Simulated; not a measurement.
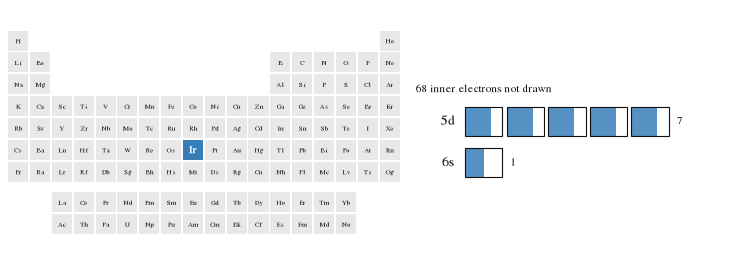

Fig. 1: Left, the place of iridium in the periodic table; right, the outer shells as the input fills them: a box for each of the 2l + 1 orbitals, shaded by the share of the shell that is filled, with the electron count at the right.

Atomic calculation for Ir⁺

The iridium ion Ir⁺ in the configuration [Xe] 4f14 5d7 6s1 (high spin). Computed at this level: non-relativistic Kohn-Sham, PBE, spin-polarised, spherical densities, point nucleus (the in-house radial solver).

### The input
```
Z 77
configuration [Xe] 4f14 5d7 6s1
relativity non-relativistic
functional pbe,pbe
spin polarised
nucleus point
```

Energies in input and log are in hartree, lengths in bohr.

### The program's output
```
1s      1   1.0000       -2545.87004045
2s      1   1.0000        -422.67465802
2p      1   3.0000        -405.90616623
3s      1   1.0000         -98.25456618
3p      1   3.0000         -90.40270430
3d      1   5.0000         -75.76064326
4s      1   1.0000         -20.61466679
4p      1   3.0000         -17.26917762
4d      1   5.0000         -11.14006789
4f      1   7.0000          -3.00695389
5s      1   1.0000          -3.21055600
5p      1   3.0000          -2.18796201
5d      1   5.0000          -0.64062621
6s      1   1.0000          -0.44803711
1s      2   1.0000       -2545.86960856
2s      2   1.0000        -422.66670420
2p      2   3.0000        -405.90007213
3s      2   1.0000         -98.25141890
3p      2   3.0000         -90.39945385
3d      2   5.0000         -75.75529492
4s      2   1.0000         -20.60831914
4p      2   3.0000         -17.26241047
4d      2   5.0000         -11.13187081
4f      2   7.0000          -2.99508184
5s      2   1.0000          -3.14709884
5p      2   3.0000          -2.11772745
5d      2   2.0000          -0.55925778
6s      2   0.0000          -0.38605191
Etot -16809.539873945567
Ekin 16805.36444435359
Encl -40007.54354117284
Eh 6719.977319537892
Exc -327.3380966642068
err 5.321824732005802e-09
it 15
```

### Orbitals

| orbital | occupation | energy (eV) | ⟨r⟩ (bohr) | outer maximum (bohr) |
| --- | --- | --- | --- | --- |
| 1s up | 1 | −69276.7 | 0.01967 | 0.0130 |
| 1s down | 1 | −69276.6 | 0.01967 | 0.0130 |
| 2s up | 1 | −11501.6 | 0.08293 | 0.0710 |
| 2s down | 1 | −11501.3 | 0.08293 | 0.0710 |
| 2p up | 3 | −11045.3 | 0.07011 | 0.0551 |
| 2p down | 3 | −11045.1 | 0.07011 | 0.0551 |
| 3s up | 1 | −2673.6 | 0.2098 | 0.194 |
| 3s down | 1 | −2673.6 | 0.2098 | 0.194 |
| 3p up | 3 | −2460.0 | 0.2001 | 0.183 |
| 3p down | 3 | −2459.9 | 0.2001 | 0.183 |
| 3d up | 5 | −2061.6 | 0.1750 | 0.144 |
| 3d down | 5 | −2061.4 | 0.1750 | 0.144 |
| 4s up | 1 | −560.954 | 0.4644 | 0.435 |
| 4s down | 1 | −560.781 | 0.4644 | 0.435 |
| 4p up | 3 | −469.918 | 0.4697 | 0.435 |
| 4p down | 3 | −469.734 | 0.4696 | 0.435 |
| 4d up | 5 | −303.137 | 0.4809 | 0.429 |
| 4d down | 5 | −302.914 | 0.4807 | 0.429 |
| 5s up | 1 | −87.364 | 1.080 | 0.980 |
| 5s down | 1 | −85.637 | 1.076 | 0.977 |
| 4f up | 7 | −81.823 | 0.5220 | 0.389 |
| 4f down | 7 | −81.500 | 0.5206 | 0.389 |
| 5p up | 3 | −59.537 | 1.181 | 1.05 |
| 5p down | 3 | −57.626 | 1.176 | 1.04 |
| 5d up | 5 | −17.432 | 1.628 | 1.28 |
| 5d down | 2 | −15.218 | 1.634 | 1.28 |
| 6s up | 1 | −12.192 | 2.970 | 2.57 |
| 6s down | 0 | −10.505 | 3.056 | 2.63 |

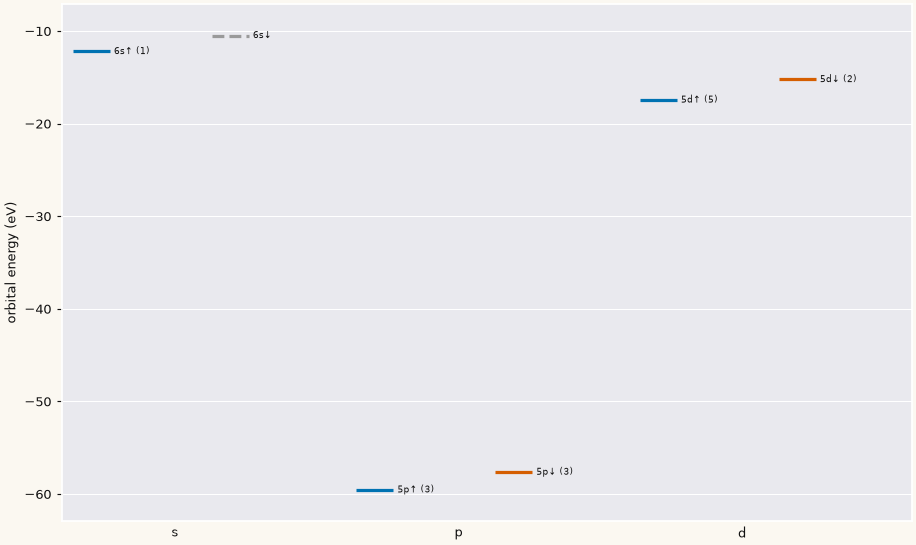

Fig. 2: The outer levels are drawn by angular momentum (occupations in brackets, up spins at the left of each column and down spins at the right, empty levels dashed). The highest occupied level is 6s up at −12.2 eV. The highest 3 occupied levels, from the top down, are 6s up (−12.2 eV), 5d down (−15.2 eV), 5d up (−17.4 eV). The lowest empty level drawn is 6s down at −10.5 eV. The largest exchange splitting (down less up) among the shells drawn in both spins is that of 5d, 2.21 eV.

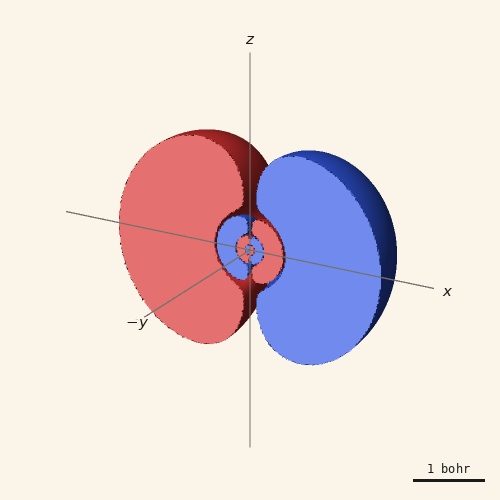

Fig. 3: The 5p(x) orbital of up spin. The surface of constant |ψ| that holds about 95 % of the electron is drawn, blue where ψ is positive and red where it is negative, with the half in front of the xz plane cut away and the cut face painted. The radial function comes from the spherical calculation and is multiplied by a real spherical harmonic; the overall sign is chosen so that the largest lobe of P(r) is positive. It has the nodal plane yz and 3 radial nodes, at r = 0.0804, 0.228 and 0.559 bohr. The outermost maximum of P² lies at 1.05 bohr, ⟨r⟩ = 1.18 bohr, 90 % of the charge lies within 1.72 bohr, and the eigenvalue is −59.5 eV, with 3 electrons in the shell for this spin.

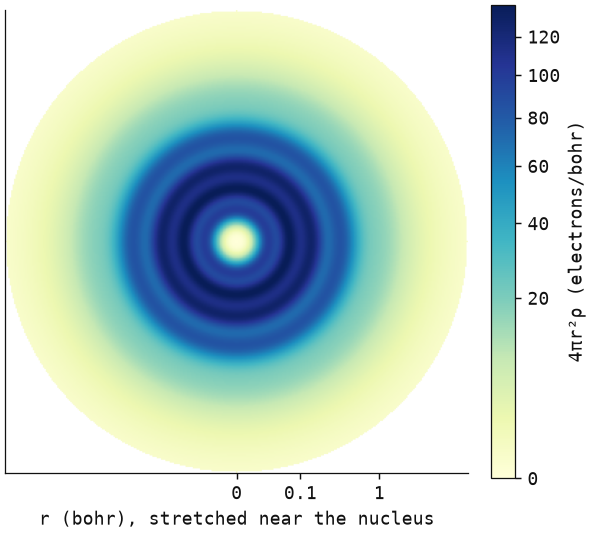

Fig. 4: The radial density 4πr²ρ as a disc about the nucleus, with the radius drawn as r to the power 0.35. There are 4 maxima, at r = 0.0146, 0.0605, 0.156 and 0.403 bohr, parted by minima at 0.0257, 0.104 and 0.288 bohr, inside which lie 1.9, 11.4 and 30.4 electrons. The configuration has 6 principal shells, so not every shell has a maximum of its own.

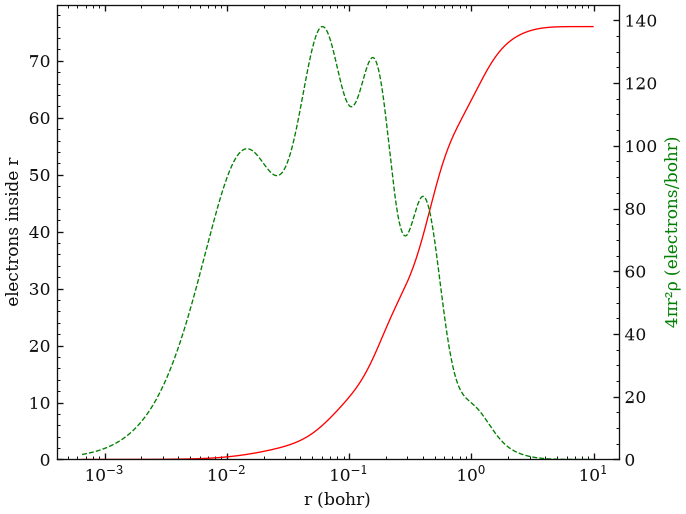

Fig. 5: The number of electrons inside radius r (solid) and the radial density 4πr²ρ (dashed). The count levels off at 76 electrons. Half of them lie within 0.387 bohr, 90 % within 1.35 bohr and 99 % within 2.99 bohr. The radial density has minima at 0.0257, 0.104 and 0.288 bohr, where the count stands at 1.9, 11.4 and 30.4; these part the shells that the density resolves.

### Summary

| quantity | value |
| --- | --- |
| outcome | converged |
| total energy | −16809.5399 hartree |
| kinetic energy | 16805.3644 hartree |
| electron–nucleus energy | −40007.5435 hartree |
| Hartree energy | 6719.9773 hartree |
| exchange–correlation energy | −327.338097 hartree |
| radius at density 0.001 e/bohr³ | 4.16 bohr |
| SCF iterations | 15 |
| hardware | 1 CPU thread, shared host |

### Remarks

Relativity is left out, which matters for an atom this heavy.

The run behind this took 0.33 s of wall time on one thread (processor not recorded).
